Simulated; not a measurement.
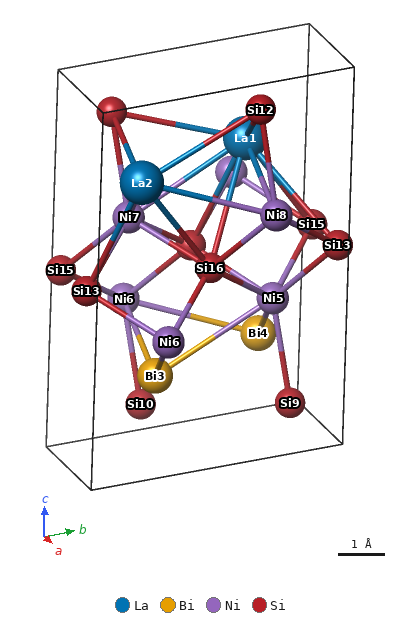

*The input geometry (ball-and-stick view of the cell of the calculation, seen slightly off an axis; atoms are numbered from 1 in the order of the input). An atom can appear more than once, as a periodic image.*

## Geometry relaxation of LaNi2BiSi4 (part 1 of 3)

LaNi2BiSi4 (16 atoms in the cell), computed with DFT PBEsol, scalar-relativistic, plane waves, PAW, no spin polarisation.

The structure derives from a Materials Project entry. It belongs to a series of runs on one base structure; here: 2 La, 2 Bi on the 4 sites of La, cell and atoms relaxed. Figures and captions count atoms from 1; the log counts them from 0 in places.

**Output**
```
Engine: dft, aarch64-unknown-linux-gnu
Pseudopotentials: kind: paw
Pseudopotential: La, paw, valence charge 11, recommended cutoff 420 eV (normal), La.paw
Pseudopotential: Bi, paw, valence charge 15, recommended cutoff 420 eV (normal), Bi.paw
Pseudopotential: Ni, paw, valence charge 18, recommended cutoff 420 eV (normal), Ni.paw
Pseudopotential: Si, paw, valence charge 4, recommended cutoff 420 eV (normal), Si.paw
Functional definition: PBEsol
  exchange = pbesol_x
  correlation = pbesol_c
Crystal: 16 atoms, lattice volume = 276.564 Å³
Basis set: ecut = 420 eV, 5411 PW (Γ), exchange–correlation on 80×80×120 points (8 copies of the dense FFT grid, shifted against one another)
Bands: 94, of which v1, the nominal top of the filled ones, is band 78 counted from 1 (77 counted from 0)
Symmetry: 1 space group operations
Space group: P1 (ITA 1), of the structure as read, at distance tolerance 6.5e-5 Å
k-points: 36 of 64 (time reversal used)
Non-local potential: La, projectors of the file, l = 0: 3, l = 1: 2, l = 2: 2, l = 3: 3
Non-local potential: Bi, projectors of the file, l = 0: 2, l = 1: 2, l = 2: 2, l = 3: 2
Non-local potential: Ni, projectors of the file, l = 0: 3, l = 1: 2, l = 2: 3, l = 3: 1
Non-local potential: Si, projectors of the file, l = 0: 2, l = 1: 2, l = 2: 2
PAW form: soft (Blöchl's): semilocal exchange-correlation on the pseudo side does not see the compensation charge
PAW frozen core: La, regenerated for the run's functional, and the local potential with it (the file was generated under x = pbe(κ = 0.804, μ = 0.2195149727645171), c = pbe(β = 0.06672455060314922))
PAW frozen core: Bi, regenerated for the run's functional, and the local potential with it (the file was generated under x = pbe(κ = 0.804, μ = 0.2195149727645171), c = pbe(β = 0.06672455060314922))
PAW frozen core: Ni, regenerated for the run's functional, and the local potential with it (the file was generated under x = pbe(κ = 0.804, μ = 0.2195149727645171), c = pbe(β = 0.06672455060314922))
PAW frozen core: Si, regenerated for the run's functional, and the local potential with it (the file was generated under x = pbe(κ = 0.804, μ = 0.2195149727645171), c = pbe(β = 0.06672455060314922))
PAW one-centre angular grid: La, 590 points (default); XC on 64 Gauss nodes
PAW one-centre angular grid: Bi, 590 points (default); XC on 64 Gauss nodes
PAW one-centre angular grid: Ni, 590 points (default); XC on 64 Gauss nodes
PAW one-centre angular grid: Si, 110 points (default); XC on 64 Gauss nodes
Initial density: superposition of atomic densities (neutral atoms: chi_scale 0, normalization atom), corrected by the library's trained network
Initial wavefunctions: pseudopotential atomic-orbital guess
Functional: x = pbesol(κ = 0.804, μ = 0.12345679012345678), c = pbesol(β = 0.046)
SCF iter   1: F=—  HF=-65004.577268 eV  |F-HF|=—  |Δ(HF+E_count)|=         —  Δρ=1.31e-2  dr2=4.09e-1  ethr=1.77e-3  ⟨swp⟩=6.8  Hψ=13880  notcnv=0  defer=16
preconditioner: auto → Kerker (q_TF=auto, 2.480 Å⁻¹)  [metal: Δε(μ)=0.026 eV  Ē_g=10.185 eV  σ=0.050 eV  W_gap=0.28  n_scr=72 (ndim 8)  ℏωp=24.5 eV  f_vac=0.000  D(μ)=4.86/eV (n_scr^D=30)]
SCF iter   2: F=—  HF=-65004.542110 eV  |F-HF|=—  |Δ(HF+E_count)|=   3.52e-2  Δρ=3.29e-3  dr2=4.78e-2  ethr=2.62e-4  ⟨swp⟩=2.1  Hψ=4470  notcnv=0  defer=314
SCF iter   3: F=—  HF=-65004.535734 eV  |F-HF|=—  |Δ(HF+E_count)|=   6.38e-3  Δρ=1.36e-3  dr2=1.08e-2  ethr=3.07e-5  ⟨swp⟩=2.1  Hψ=5269  notcnv=0  defer=314
SCF iter   4: F=—  HF=-65004.534161 eV  |F-HF|=—  |Δ(HF+E_count)|=   1.57e-3  Δρ=4.47e-4  dr2=8.34e-4  ethr=6.94e-6  ⟨swp⟩=2.0  Hψ=4919  notcnv=0  defer=314
SCF iter   5: F=—  HF=-65004.534044 eV  |F-HF|=—  |Δ(HF+E_count)|=   1.17e-4  Δρ=2.63e-4  dr2=1.52e-4  ethr=5.34e-7  ⟨swp⟩=2.0  Hψ=4600  notcnv=0  defer=314
SCF iter   6: F=—  HF=-65004.534048 eV  |F-HF|=—  |Δ(HF+E_count)|=   4.20e-6  Δρ=8.36e-5  dr2=1.66e-5  ethr=9.72e-8  ⟨swp⟩=2.0  Hψ=4524  notcnv=0  defer=314
SCF iter   7: F=—  HF=-65004.533868 eV  |F-HF|=—  |Δ(HF+E_count)|=   1.80e-4  Δρ=4.67e-5  dr2=6.23e-6  ethr=1.06e-8  ⟨swp⟩=2.0  Hψ=5020  notcnv=0  defer=314
SCF iter   8: F=—  HF=-65004.533867 eV  |F-HF|=—  |Δ(HF+E_count)|=   5.97e-7  Δρ=9.47e-6  dr2=2.50e-7  ethr=4.00e-9  ⟨swp⟩=2.0  Hψ=4003  notcnv=0  defer=314
SCF iter   9: F=-65004.533867 eV  HF=-65004.533867 eV  |F-HF|=7.18e-8  |Δ(HF+E_count)|=   2.39e-8  Δρ=5.67e-6  dr2=7.00e-8  ethr=6.41e-11  ⟨swp⟩=12.1  Hψ=16247  notcnv=0
SCF 1 converged in 9 iterations: F = -65004.533867 eV  dr2 = 7.00e-8
  greatest PAW one-centre occupation: 1.001 electrons in one spin orbital (limit 2), on the Ni atom at site 4 (counted from 0), in its partial waves of l = 1
relax step   1: F+E_penalty+E_count = -65004.53386690 eV  Δ(F+E_penalty+E_count) = +0.000e0 eV  max|allowed force component| = 8.149e-1 eV/Å  Δτ_max = 0.0000 Å  P = +0.538 GPa  Ω = 276.564 Å³  (9 SCF iters, dr2 threshold 1.00e-7 eV, accepted)
Crystal: 16 atoms, lattice volume = 276.453 Å³
Basis set: ecut = 420 eV, 5393 PW (Γ), exchange–correlation on 80×80×120 points (8 copies of the dense FFT grid, shifted against one another)
Initial density: handed on by an earlier stage of this run
Initial wavefunctions: those handed on with the density
iter 1 solved again at ethr=1.23e-4 eV; its pass at ethr=3.10e-3 eV (dr2=1.91e-1 eV) is discarded
SCF iter   1: F=—  HF=-65004.821215 eV  |F-HF|=—  |Δ(HF+E_count)|=         —  Δρ=4.74e-3  dr2=1.94e-1  ethr=1.23e-4  ⟨swp⟩=4.0  Hψ=21110  notcnv=0  defer=1
preconditioner: auto → Kerker (q_TF=auto, 2.480 Å⁻¹)  [metal: Δε(μ)=0.015 eV  Ē_g=10.205 eV  σ=0.050 eV  W_gap=0.17  n_scr=76 (ndim 8)  ℏωp=24.5 eV  f_vac=0.000  D(μ)=6.65/eV (n_scr^D=38)]
SCF iter   2: F=—  HF=-65004.798124 eV  |F-HF|=—  |Δ(HF+E_count)|=   2.31e-2  Δρ=2.80e-3  dr2=8.58e-2  ethr=1.23e-4  ⟨swp⟩=3.3  Hψ=3981  notcnv=0  defer=5
SCF iter   3: F=—  HF=-65004.782805 eV  |F-HF|=—  |Δ(HF+E_count)|=   1.53e-2  Δρ=9.72e-4  dr2=2.38e-3  ethr=5.50e-5  ⟨swp⟩=3.8  Hψ=5429  notcnv=0  defer=5
SCF iter   4: F=—  HF=-65004.782586 eV  |F-HF|=—  |Δ(HF+E_count)|=   2.19e-4  Δρ=5.16e-4  dr2=8.32e-4  ethr=1.52e-6  ⟨swp⟩=2.4  Hψ=6128  notcnv=0  defer=3
SCF iter   5: F=—  HF=-65004.782273 eV  |F-HF|=—  |Δ(HF+E_count)|=   3.12e-4  Δρ=1.53e-4  dr2=1.17e-4  ethr=5.33e-7  ⟨swp⟩=1.3  Hψ=3440  notcnv=0  defer=3
SCF iter   6: F=—  HF=-65004.782257 eV  |F-HF|=—  |Δ(HF+E_count)|=   1.65e-5  Δρ=6.45e-5  dr2=1.45e-5  ethr=7.51e-8  ⟨swp⟩=2.1  Hψ=6096  notcnv=0  defer=3
SCF iter   7: F=—  HF=-65004.782255 eV  |F-HF|=—  |Δ(HF+E_count)|=   1.80e-6  Δρ=3.00e-5  dr2=1.99e-6  ethr=9.28e-9  ⟨swp⟩=2.0  Hψ=4464  notcnv=0  defer=3
SCF iter   8: F=-65004.782255 eV  HF=-65004.782255 eV  |F-HF|=5.81e-8  |Δ(HF+E_count)|=   2.50e-7  Δρ=4.80e-6  dr2=8.41e-8  ethr=1.03e-9  ⟨swp⟩=10.6  Hψ=18008  notcnv=0
SCF 2 converged in 8 iterations: F = -65004.782255 eV  dr2 = 8.41e-8
  greatest PAW one-centre occupation: 1.001 electrons in one spin orbital (limit 2), on the Ni atom at site 5 (counted from 0), in its partial waves of l = 1
relax step   2: F+E_penalty+E_count = -65004.78225484 eV  Δ(F+E_penalty+E_count) = -2.484e-1 eV  max|allowed force component| = 5.366e-1 eV/Å  Δτ_max = 0.1115 Å  P = +0.158 GPa  Ω = 276.453 Å³  energy of the carried Pulay correction = +2.366e-5 eV  (8 SCF iters, dr2 threshold 1.60e-6 eV, accepted)
Crystal: 16 atoms, lattice volume = 274.737 Å³
Basis set: ecut = 420 eV, 5401 PW (Γ), exchange–correlation on 80×80×120 points (8 copies of the dense FFT grid, shifted against one another)
iter 1 solved again at ethr=8.32e-5 eV; its pass at ethr=3.10e-3 eV (dr2=1.30e-1 eV) is discarded
SCF iter   1: F=—  HF=-65004.893703 eV  |F-HF|=—  |Δ(HF+E_count)|=         —  Δρ=4.66e-3  dr2=1.35e-1  ethr=8.32e-5  ⟨swp⟩=3.6  Hψ=21452  notcnv=0  defer=1
preconditioner: auto → Kerker (q_TF=auto, 2.483 Å⁻¹)  [metal: Δε(μ)=0.028 eV  Ē_g=10.217 eV  σ=0.050 eV  W_gap=0.30  n_scr=80 (ndim 8)  ℏωp=24.5 eV  f_vac=0.000  D(μ)=3.20/eV (n_scr^D=14)]
SCF iter   2: F=—  HF=-65004.873225 eV  |F-HF|=—  |Δ(HF+E_count)|=   2.05e-2  Δρ=2.59e-3  dr2=5.54e-2  ethr=8.32e-5  ⟨swp⟩=2.6  Hψ=3909  notcnv=0  defer=3
SCF iter   3: F=—  HF=-65004.861095 eV  |F-HF|=—  |Δ(HF+E_count)|=   1.21e-2  Δρ=1.10e-3  dr2=2.43e-3  ethr=3.55e-5  ⟨swp⟩=3.3  Hψ=6024  notcnv=0  defer=3
SCF iter   4: F=—  HF=-65004.860732 eV  |F-HF|=—  |Δ(HF+E_count)|=   3.62e-4  Δρ=3.79e-4  dr2=3.48e-4  ethr=1.56e-6  ⟨swp⟩=2.2  Hψ=6281  notcnv=0  defer=3
SCF iter   5: F=—  HF=-65004.860439 eV  |F-HF|=—  |Δ(HF+E_count)|=   2.93e-4  Δρ=8.93e-5  dr2=5.21e-5  ethr=2.23e-7  ⟨swp⟩=2.1  Hψ=5601  notcnv=0  defer=7
SCF iter   6: F=—  HF=-65004.860429 eV  |F-HF|=—  |Δ(HF+E_count)|=   9.79e-6  Δρ=5.44e-5  dr2=9.89e-6  ethr=3.34e-8  ⟨swp⟩=2.0  Hψ=5404  notcnv=0  defer=7
SCF iter   7: F=—  HF=-65004.860428 eV  |F-HF|=—  |Δ(HF+E_count)|=   1.33e-6  Δρ=3.43e-5  dr2=2.23e-6  ethr=6.34e-9  ⟨swp⟩=2.0  Hψ=6064  notcnv=0  defer=7
SCF iter   8: F=-65004.860428 eV  HF=-65004.860428 eV  |F-HF|=4.88e-8  |Δ(HF+E_count)|=   2.42e-7  Δρ=5.66e-6  dr2=9.30e-8  ethr=1.03e-9  ⟨swp⟩=10.4  Hψ=20204  notcnv=0
SCF 3 converged in 8 iterations: F = -65004.860428 eV  dr2 = 9.30e-8
relax step   3: F+E_penalty+E_count = -65004.86042776 eV  Δ(F+E_penalty+E_count) = -7.817e-2 eV  max|allowed force component| = 3.144e-1 eV/Å  Δτ_max = 0.0718 Å  P = +0.746 GPa  Ω = 274.737 Å³  energy of the carried Pulay correction = +3.884e-4 eV  (8 SCF iters, dr2 threshold 1.60e-6 eV, accepted)
Crystal: 16 atoms, lattice volume = 277.898 Å³
Basis set: ecut = 420 eV, 5437 PW (Γ), exchange–correlation on 80×80×120 points (8 copies of the dense FFT grid, shifted against one another)
iter 1 solved again at ethr=1.28e-4 eV; its pass at ethr=3.10e-3 eV (dr2=2.00e-1 eV) is discarded
SCF iter   1: F=—  HF=-65004.905617 eV  |F-HF|=—  |Δ(HF+E_count)|=         —  Δρ=3.93e-3  dr2=2.00e-1  ethr=1.28e-4  ⟨swp⟩=4.5  Hψ=19482  notcnv=0  defer=7
preconditioner: auto → Kerker (q_TF=auto, 2.478 Å⁻¹)  [metal: Δε(μ)=0.024 eV  Ē_g=10.238 eV  σ=0.050 eV  W_gap=0.27  n_scr=80 (ndim 8)  ℏωp=24.4 eV  f_vac=0.000  D(μ)=3.29/eV (n_scr^D=14)]
SCF iter   2: F=—  HF=-65004.890620 eV  |F-HF|=—  |Δ(HF+E_count)|=   1.50e-2  Δρ=2.12e-3  dr2=8.01e-2  ethr=1.28e-4  ⟨swp⟩=3.2  Hψ=3995  notcnv=0  defer=2
SCF iter   3: F=—  HF=-65004.880356 eV  |F-HF|=—  |Δ(HF+E_count)|=   1.03e-2  Δρ=1.15e-3  dr2=3.61e-3  ethr=5.14e-5  ⟨swp⟩=3.6  Hψ=6902  notcnv=0  defer=2
SCF iter   4: F=—  HF=-65004.879854 eV  |F-HF|=—  |Δ(HF+E_count)|=   5.02e-4  Δρ=3.26e-4  dr2=2.99e-4  ethr=2.31e-6  ⟨swp⟩=2.3  Hψ=5437  notcnv=0  defer=1
SCF iter   5: F=—  HF=-65004.879563 eV  |F-HF|=—  |Δ(HF+E_count)|=   2.91e-4  Δρ=1.17e-4  dr2=3.29e-5  ethr=1.92e-7  ⟨swp⟩=2.0  Hψ=5329  notcnv=0  defer=1
SCF iter   6: F=—  HF=-65004.879558 eV  |F-HF|=—  |Δ(HF+E_count)|=   5.36e-6  Δρ=5.00e-5  dr2=7.78e-6  ethr=2.11e-8  ⟨swp⟩=2.0  Hψ=5934  notcnv=0  defer=1
SCF iter   7: F=—  HF=-65004.879557 eV  |F-HF|=—  |Δ(HF+E_count)|=   6.61e-7  Δρ=3.15e-5  dr2=1.96e-6  ethr=4.99e-9  ⟨swp⟩=2.0  Hψ=5455  notcnv=0  defer=1
SCF iter   8: F=-65004.879557 eV  HF=-65004.879557 eV  |F-HF|=5.73e-8  |Δ(HF+E_count)|=   2.49e-7  Δρ=4.73e-6  dr2=6.98e-8  ethr=1.03e-9  ⟨swp⟩=12.3  Hψ=20217  notcnv=0
SCF 4 converged in 8 iterations: F = -65004.879557 eV  dr2 = 6.98e-8
relax step   4: F+E_penalty+E_count = -65004.87955694 eV  Δ(F+E_penalty+E_count) = -1.913e-2 eV  max|allowed force component| = 1.470e-1 eV/Å  Δτ_max = 0.0509 Å  P = -0.358 GPa  Ω = 277.898 Å³  energy of the carried Pulay correction = -2.818e-4 eV  (8 SCF iters, dr2 threshold 1.60e-6 eV, accepted)
Crystal: 16 atoms, lattice volume = 277.077 Å³
Basis set: ecut = 420 eV, 5433 PW (Γ), exchange–correlation on 80×80×120 points (8 copies of the dense FFT grid, shifted against one another)
iter 1 solved again at ethr=2.59e-5 eV; its pass at ethr=3.10e-3 eV (dr2=4.05e-2 eV) is discarded
SCF iter   1: F=—  HF=-65004.911072 eV  |F-HF|=—  |Δ(HF+E_count)|=         —  Δρ=2.49e-3  dr2=4.19e-2  ethr=2.59e-5  ⟨swp⟩=3.9  Hψ=18135  notcnv=0  defer=2
preconditioner: auto → Kerker (q_TF=auto, 2.479 Å⁻¹)  [metal: Δε(μ)=0.032 eV  Ē_g=10.198 eV  σ=0.050 eV  W_gap=0.33  n_scr=80 (ndim 8)  ℏωp=24.4 eV  f_vac=0.000  D(μ)=2.58/eV (n_scr^D=10)]
SCF iter   2: F=—  HF=-65004.906996 eV  |F-HF|=—  |Δ(HF+E_count)|=   4.08e-3  Δρ=1.40e-3  dr2=1.62e-2  ethr=2.59e-5  ⟨swp⟩=1.1  Hψ=3387  notcnv=0  defer=1
SCF iter   3: F=—  HF=-65004.904828 eV  |F-HF|=—  |Δ(HF+E_count)|=   2.17e-3  Δρ=4.23e-4  dr2=5.90e-4  ethr=1.04e-5  ⟨swp⟩=2.0  Hψ=5455  notcnv=0
SCF iter   4: F=—  HF=-65004.904560 eV  |F-HF|=—  |Δ(HF+E_count)|=   2.68e-4  Δρ=2.14e-4  dr2=9.78e-5  ethr=3.78e-7  ⟨swp⟩=2.0  Hψ=6174  notcnv=0
SCF iter   5: F=—  HF=-65004.904548 eV  |F-HF|=—  |Δ(HF+E_count)|=   1.23e-5  Δρ=3.78e-5  dr2=9.13e-6  ethr=6.27e-8  ⟨swp⟩=2.0  Hψ=4721  notcnv=0
SCF iter   6: F=—  HF=-65004.904547 eV  |F-HF|=—  |Δ(HF+E_count)|=   8.70e-7  Δρ=2.61e-5  dr2=1.65e-6  ethr=1.03e-9  ⟨swp⟩=12.9  Hψ=23419  notcnv=0
SCF iter   7: F=-65004.904547 eV  HF=-65004.904547 eV  |F-HF|=5.16e-7  |Δ(HF+E_count)|=   1.74e-7  Δρ=1.41e-5  dr2=4.90e-7  ethr=1.03e-9  ⟨swp⟩=6.0  Hψ=14555  notcnv=0
SCF 5 converged in 7 iterations: F = -65004.904547 eV  dr2 = 4.90e-7
relax step   5: F+E_penalty+E_count = -65004.90454651 eV  Δ(F+E_penalty+E_count) = -2.499e-2 eV  max|allowed force component| = 9.938e-2 eV/Å  Δτ_max = 0.0801 Å  P = -0.088 GPa  Ω = 277.077 Å³  energy of the carried Pulay correction = -1.084e-4 eV  (7 SCF iters, dr2 threshold 1.60e-6 eV, accepted)
Crystal: 16 atoms, lattice volume = 277.803 Å³
Basis set: ecut = 420 eV, 5443 PW (Γ), exchange–correlation on 80×80×120 points (8 copies of the dense FFT grid, shifted against one another)
iter 1 solved again at ethr=4.19e-5 eV; its pass at ethr=3.10e-3 eV (dr2=6.53e-2 eV) is discarded
SCF iter   1: F=—  HF=-65004.951942 eV  |F-HF|=—  |Δ(HF+E_count)|=         —  Δρ=4.01e-3  dr2=6.64e-2  ethr=4.19e-5  ⟨swp⟩=4.0  Hψ=19647  notcnv=0  defer=3
preconditioner: auto → Kerker (q_TF=auto, 2.478 Å⁻¹)  [metal: Δε(μ)=0.031 eV  Ē_g=10.223 eV  σ=0.050 eV  W_gap=0.34  n_scr=80 (ndim 8)  ℏωp=24.4 eV  f_vac=0.000  D(μ)=3.84/eV (n_scr^D=22)]
SCF iter   2: F=—  HF=-65004.942948 eV  |F-HF|=—  |Δ(HF+E_count)|=   8.99e-3  Δρ=2.29e-3  dr2=2.62e-2  ethr=4.19e-5  ⟨swp⟩=1.0  Hψ=3384  notcnv=0
SCF iter   3: F=—  HF=-65004.938177 eV  |F-HF|=—  |Δ(HF+E_count)|=   4.77e-3  Δρ=4.24e-4  dr2=6.07e-4  ethr=1.68e-5  ⟨swp⟩=2.0  Hψ=5564  notcnv=0
SCF iter   4: F=—  HF=-65004.937907 eV  |F-HF|=—  |Δ(HF+E_count)|=   2.70e-4  Δρ=3.33e-4  dr2=2.54e-4  ethr=3.89e-7  ⟨swp⟩=2.0  Hψ=6195  notcnv=0
SCF iter   5: F=—  HF=-65004.937881 eV  |F-HF|=—  |Δ(HF+E_count)|=   2.60e-5  Δρ=5.60e-5  dr2=1.26e-5  ethr=1.63e-7  ⟨swp⟩=2.0  Hψ=4279  notcnv=0
SCF iter   6: F=—  HF=-65004.937880 eV  |F-HF|=—  |Δ(HF+E_count)|=   1.10e-6  Δρ=1.57e-5  dr2=7.18e-7  ethr=8.10e-9  ⟨swp⟩=2.0  Hψ=6160  notcnv=0
SCF iter   7: F=-65004.937879 eV  HF=-65004.937879 eV  |F-HF|=1.71e-7  |Δ(HF+E_count)|=   1.26e-7  Δρ=8.65e-6  dr2=1.83e-7  ethr=3.96e-10  ⟨swp⟩=11.5  Hψ=21388  notcnv=0
SCF 6 converged in 7 iterations: F = -65004.937879 eV  dr2 = 1.83e-7
relax step   6: F+E_penalty+E_count = -65004.93787923 eV  Δ(F+E_penalty+E_count) = -3.333e-2 eV  max|allowed force component| = 1.428e-1 eV/Å  Δτ_max = 0.1280 Å  P = +0.108 GPa  Ω = 277.803 Å³  energy of the carried Pulay correction = -2.619e-4 eV  (7 SCF iters, dr2 threshold 6.17e-7 eV, accepted)
Crystal: 16 atoms, lattice volume = 277.859 Å³
iter 1 solved again at ethr=7.66e-5 eV; its pass at ethr=3.10e-3 eV (dr2=1.19e-1 eV) is discarded
SCF iter   1: F=—  HF=-65005.001832 eV  |F-HF|=—  |Δ(HF+E_count)|=         —  Δρ=6.27e-3  dr2=1.22e-1  ethr=7.66e-5  ⟨swp⟩=3.8  Hψ=20616  notcnv=0  defer=1
preconditioner: auto → Kerker (q_TF=auto, 2.478 Å⁻¹)  [metal: Δε(μ)=0.019 eV  Ē_g=10.234 eV  σ=0.050 eV  W_gap=0.21  n_scr=80 (ndim 8)  ℏωp=24.4 eV  f_vac=0.000  D(μ)=4.43/eV (n_scr^D=22)]
SCF iter   2: F=—  HF=-65004.982954 eV  |F-HF|=—  |Δ(HF+E_count)|=   1.89e-2  Δρ=3.44e-3  dr2=4.35e-2  ethr=7.66e-5  ⟨swp⟩=1.9  Hψ=4211  notcnv=0
SCF iter   3: F=—  HF=-65004.973496 eV  |F-HF|=—  |Δ(HF+E_count)|=   9.46e-3  Δρ=1.03e-3  dr2=3.38e-3  ethr=2.79e-5  ⟨swp⟩=2.0  Hψ=5774  notcnv=0
SCF iter   4: F=—  HF=-65004.973141 eV  |F-HF|=—  |Δ(HF+E_count)|=   3.54e-4  Δρ=4.15e-4  dr2=5.10e-4  ethr=2.17e-6  ⟨swp⟩=2.0  Hψ=5875  notcnv=0
SCF iter   5: F=—  HF=-65004.972889 eV  |F-HF|=—  |Δ(HF+E_count)|=   2.53e-4  Δρ=8.20e-5  dr2=5.61e-5  ethr=3.27e-7  ⟨swp⟩=2.1  Hψ=4850  notcnv=0
SCF iter   6: F=—  HF=-65004.972882 eV  |F-HF|=—  |Δ(HF+E_count)|=   6.37e-6  Δρ=4.80e-5  dr2=6.49e-6  ethr=3.60e-8  ⟨swp⟩=2.4  Hψ=5333  notcnv=0
SCF iter   7: F=—  HF=-65004.972881 eV  |F-HF|=—  |Δ(HF+E_count)|=   6.84e-7  Δρ=3.99e-5  dr2=3.80e-6  ethr=8.17e-10  ⟨swp⟩=12.4  Hψ=23620  notcnv=0
SCF iter   8: F=-65004.972881 eV  HF=-65004.972881 eV  |F-HF|=4.69e-8  |Δ(HF+E_count)|=   3.29e-7  Δρ=3.59e-6  dr2=6.70e-8  ethr=8.17e-10  ⟨swp⟩=4.0  Hψ=13918  notcnv=0
SCF 7 converged in 8 iterations: F = -65004.972881 eV  dr2 = 6.70e-8
relax step   7: F+E_penalty+E_count = -65004.97288108 eV  Δ(F+E_penalty+E_count) = -3.500e-2 eV  max|allowed force component| = 1.726e-1 eV/Å  Δτ_max = 0.1949 Å  P = +0.784 GPa  Ω = 277.859 Å³  energy of the carried Pulay correction = -2.736e-4 eV  (8 SCF iters, dr2 threshold 1.27e-6 eV, accepted)
Crystal: 16 atoms, lattice volume = 278.784 Å³
Basis set: ecut = 420 eV, 5465 PW (Γ), exchange–correlation on 80×80×120 points (8 copies of the dense FFT grid, shifted against one another)
iter 1 solved again at ethr=9.93e-5 eV; its pass at ethr=3.10e-3 eV (dr2=1.55e-1 eV) is discarded
```

The PBEsol cell relaxation behind this (16 atoms in its input) needed 3.7 min of wall time on 8 threads of Arm Neoverse V1, with a peak memory of 1.9 GiB. Command: `dft run input.yaml --threads 8 --pin off --max-ram 14336MiB --backend cpu --events-out ev --progress --plain --runs-dir out`. The host was shared, and the program was a development build.
